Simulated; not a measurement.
# BSiH₅ (singlet): correlated methods under varied settings at distance B1–H4 along a hydrogen transfer = 1.110 Å

Aim: run BSiH₅ (singlet) at one geometry under a spread of methods and options, and see what each costs and gives.

Computed with an electronic-structure code, Gaussian basis. Level: the settings change from run to run.

6 further runs of the same task are left out: 5 that didn't finish, 1 set aside as unsound or not needed.

## (1) The geometry

The geometry derives from fragments relaxed apart (PBE0/def2-TZVP) and kept rigid, so it is no stationary point. A hydrogen atom is moved between rigid fragments.

7 atoms, charge 0, spin multiplicity 1.

Atoms are counted from 1 here; the program's logs count them from 0.

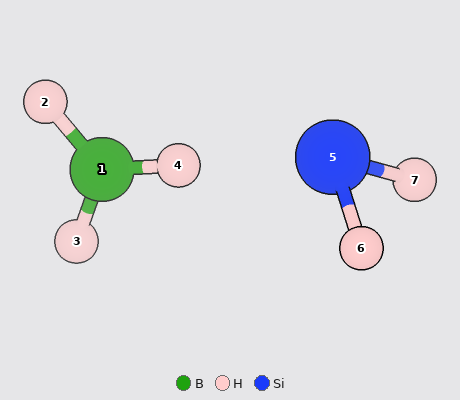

The structure; boron green, hydrogen pink, silicon blue; atoms are numbered from 1 in the order of the file.

## (2) MP2 on UHF/def2-mTZVP

in.yaml

```yaml
crystal:
  periodic: [false, false, false]
  atoms:
    - {symbol: B, position_ang: [-2.321996, 0.040114, 0.000000]}
    - {symbol: H, position_ang: [-2.918729, 1.073685, 0.000000]}
    - {symbol: H, position_ang: [-2.918729, -0.993457, 0.000000]}
    - {symbol: H, position_ang: [-1.211996, 0.040114, 0.000000]}
    - {symbol: Si, position_ang: [1.029004, 0.040114, 0.000000]}
    - {symbol: H, position_ang: [1.641184, -0.834170, 1.090012]}
    - {symbol: H, position_ang: [1.641184, -0.834170, -1.090012]}
basis:
  gaussian: {orbitals: def2-mTZVP}
magnetization: {spin_polarized: true, initial_magnetization: 0}
correlation: {method: mp2, electrons: outside_noble_gas}
```

Command:

```bash
$ dft run in.yaml --threads 1 --pin off --events-out ev --progress --plain --max-ram 2393MiB
```

Output:

```text
Functional definition: HF
  name "HF"
  cite "Fock, Z. Phys. 61, 126 (1930) doi:10.1007/BF01340294"
  parent pbe
  exchange = exact_x
  correlation = 0
539 factors; integrals over basis functions are off by at most 9.7e-4 eV
mean field evaluation 1: about -8608.6671 eV, gradient 8.8e0 eV
mean field evaluation 2: about -8608.6643 eV, gradient 8.8e0 eV
mean field evaluation 4: about -8609.5274 eV, gradient 3.4e-1 eV
mean field evaluation 8: about -8609.5303 eV, gradient 4.3e-4 eV
mean field evaluation 16: about -8609.5623 eV, gradient 1.7e-3 eV
mean field -8609.56229804 eV, -316.3955786821 hartree, gradient 5.7e-6 eV, S^2 0.245433; 3 other end points of the search recorded, 0 dependent functions left out
6 core orbitals not correlated: weight in the atoms' cores, before any rotation towards them, 1.000 or more for the frozen orbitals, at most 0.000 for the correlated occupied ones
reference -8609.56229804 eV, -316.3955786821 hartree; 6, 6 occupied and 44, 44 virtual orbitals, 539 factors
second order -3.89342739 eV of doubles, -0.00000000 eV of singles
Total energy: -8613.45572543 eV, -316.5386594994 hartree
```

Wall time 0.63 s (1 thread of Arm Neoverse V1, shared host).

From the report: ⟨S²⟩ of the determinant 0.245 (pure singlet: 0.00).

## (3) CASSCF(12,7)/6-31G

in.yaml, as its differences from that of step 2:

```diff
@@ -11,4 +11,5 @@
 basis:
-  gaussian: {orbitals: def2-mTZVP}
-magnetization: {spin_polarized: true, initial_magnetization: 0}
-correlation: {method: mp2, electrons: outside_noble_gas}
+  gaussian: {orbitals: 6-31G}
+correlation: {active_space: {window: {electrons: 12, orbitals: 7}}}
+scf: {lower_state_search: off}
+output: {forces: true}
```

Same command.

Output, cut to the lines that bear on the results:

```text
Functional definition: HF
  name "HF"
  cite "Fock, Z. Phys. 61, 126 (1930) doi:10.1007/BF01340294"
  parent pbe
[...]
426 factors; integrals over basis functions are off by at most 2.6e-4 eV
[...]
mean field -8607.77186476 eV, -316.3297814725 hartree, gradient 1.5e-6 eV, S^2 0.000000; 0 other end points of the search recorded, 0 dependent functions left out
reference -8607.77186476 eV, -316.3297814725 hartree; 12, 12 occupied and 20, 20 virtual orbitals, 426 factors
state -8608.09219240 eV, -316.3415532961 hartree
[...]
Total energy: -8608.09219240 eV, -316.3415532961 hartree
Atom 0 at    -2.321996     0.040114     0.000000 Å, force    -2.971120    -0.187474    -0.000000 eV/Å
Atom 1 at    -2.918729     1.073685     0.000000 Å, force     0.169205    -0.181876    -0.000000 eV/Å
Atom 2 at    -2.918729    -0.993457     0.000000 Å, force     0.039663     0.173575    -0.000000 eV/Å
Atom 3 at    -1.211996     0.040114     0.000000 Å, force     1.876907    -0.083690     0.000000 eV/Å
Atom 4 at     1.029004     0.040114     0.000000 Å, force     1.255477     0.918254    -0.000000 eV/Å
Atom 5 at     1.641184    -0.834170     1.090012 Å, force    -0.185066    -0.319394     0.350670 eV/Å
Atom 6 at     1.641184    -0.834170    -1.090012 Å, force    -0.185066    -0.319394    -0.350670 eV/Å
Dipole moment:    -0.140014    -0.076561    -0.000000 e Å
Checks for a lower state left out: stability, starts, cluster_reference, orbital_swaps, neighbouring_geometries, increment
```

Run time: 0.51 s. Hardware: 1 thread of Arm Neoverse V1, shared host.

From the report: 49 determinants; active occupations 2.00, 2.00, 2.00, 2.00, 2.00, 1.96, 0.05.

## (4) BCCD(T)/def2-SVP

in.yaml, as its differences from that of step 3:

```diff
@@ -11,5 +11,6 @@
 basis:
-  gaussian: {orbitals: 6-31G}
-correlation: {active_space: {window: {electrons: 12, orbitals: 7}}}
-scf: {lower_state_search: off}
-output: {forces: true}
+  gaussian: {orbitals: def2-SVP}
+magnetization: {spin_polarized: false}
+hamiltonian: {xc: {name: PBE}}
+correlation: {method: bccd_t, electrons: outside_noble_gas}
+scf: {lower_state_search: full}
```

Launched as before.

Output, cut to the lines that bear on the results:

```text
Functional definition: PBE
  name "PBE"
  cite "Perdew, Burke & Ernzerhof, Phys. Rev. Lett. 77, 3865 (1996) doi:10.1103/PhysRevLett.77.3865"
  parent pbe
[...]
571 factors; integrals over basis functions are off by at most 1.2e-3 eV
[...]
mean field -8622.37446495 eV, -316.8664171317 hartree, gradient 8.9e-6 eV, S^2 0.000000; 0 other end points of the search recorded, 0 dependent functions left out
6 core orbitals not correlated: weight in the atoms' cores, before any rotation towards them, 1.000 or more for the frozen orbitals, at most 0.000 for the correlated occupied ones
reference -8605.84733969 eV, -316.2590564808 hartree; 6, 6 occupied and 45, 45 virtual orbitals, 571 factors
second order -5.23132819 eV of doubles, -0.28671819 eV of singles
cycle   1  -6.40796937 eV  change   -8.9e-1 eV  update   7.0e-2
[...]
cycle  12  -6.74507537 eV  change   -9.1e-6 eV  update   7.3e-6
perturbative correction -0.12273619 eV, -0.0045104716 hartree
Total energy: -8612.71515124 eV, -316.5114439001 hartree
```

Run time: 1.8 s. Hardware: 1 thread of Arm Neoverse V1, shared host.

From the report: correlation -6.8678 eV; largest double amplitude 0.09.

## (5) CISD/cc-pVDZ

in.yaml, as its differences from that of step 4:

```diff
@@ -11,6 +11,4 @@
 basis:
-  gaussian: {orbitals: def2-SVP}
-magnetization: {spin_polarized: false}
-hamiltonian: {xc: {name: PBE}}
-correlation: {method: bccd_t, electrons: outside_noble_gas}
-scf: {lower_state_search: full}
+  gaussian: {orbitals: cc-pVDZ}
+correlation: {active_space: {ras: {orbitals: [6, 0, 45], electrons: 12, max_holes: 2, max_particles: 2}, fixed_orbitals: true}}
+accuracy: high
```

Same command.

Output:

```text
Functional definition: HF
  name "HF"
  cite "Fock, Z. Phys. 61, 126 (1930) doi:10.1007/BF01340294"
  parent pbe
  exchange = exact_x
  correlation = 0
1263 factors; integrals over basis functions are off by at most 3.5e-9 eV
mean field evaluation 1: about -8608.5852 eV, gradient 1.2e1 eV
mean field evaluation 2: about -8608.5882 eV, gradient 1.2e1 eV
mean field evaluation 4: about -8609.4167 eV, gradient 4.4e-1 eV
mean field evaluation 8: about -8609.4183 eV, gradient 8.8e-4 eV
mean field -8609.41829216 eV, -316.3902865636 hartree, gradient 1.7e-8 eV, S^2 0.000000; 0 other end points of the search recorded, 0 dependent functions left out
reference -8609.41829216 eV, -316.3902865636 hartree; 12, 12 occupied and 45, 45 virtual orbitals, 1263 factors
state -8615.26272185 eV, -316.6050653933 hartree
Total energy: -8615.26272185 eV, -316.6050653933 hartree
```

Run time: 2.3 s. Hardware: 1 thread of Arm Neoverse V1, shared host.

From the report: 53,881 determinants.

## (6) The runs in one table

| level | correlated | functions | energy (eV) | time |
| --- | --- | --- | --- | --- |
| MP2 on UHF/def2-mTZVP | outside noble gas | 56 | -8613.4557 | 0.63 s |
| CASSCF(12,7)/6-31G |  | 32 | -8608.0922 | 0.51 s |
| BCCD(T)/def2-SVP (on PBE orbitals) | outside noble gas | 57 | -8612.7152 | 1.8 s |
| CISD/cc-pVDZ | outside noble gas | 57 | -8615.2627 | 2.3 s |

## (7) Results

| quantity | value |
| --- | --- |
| runs | 4 |
| quickest | CASSCF(12,7)/6-31G, 0.51 s |
| slowest | CISD/cc-pVDZ, 2.3 s |

**Reading.** Total energies in different bases, with other cores or another treatment of relativity can't be set against each other. CISD/cc-pVDZ took 4 times as long as CASSCF(12,7)/6-31G; the jobs differ in more than the method.
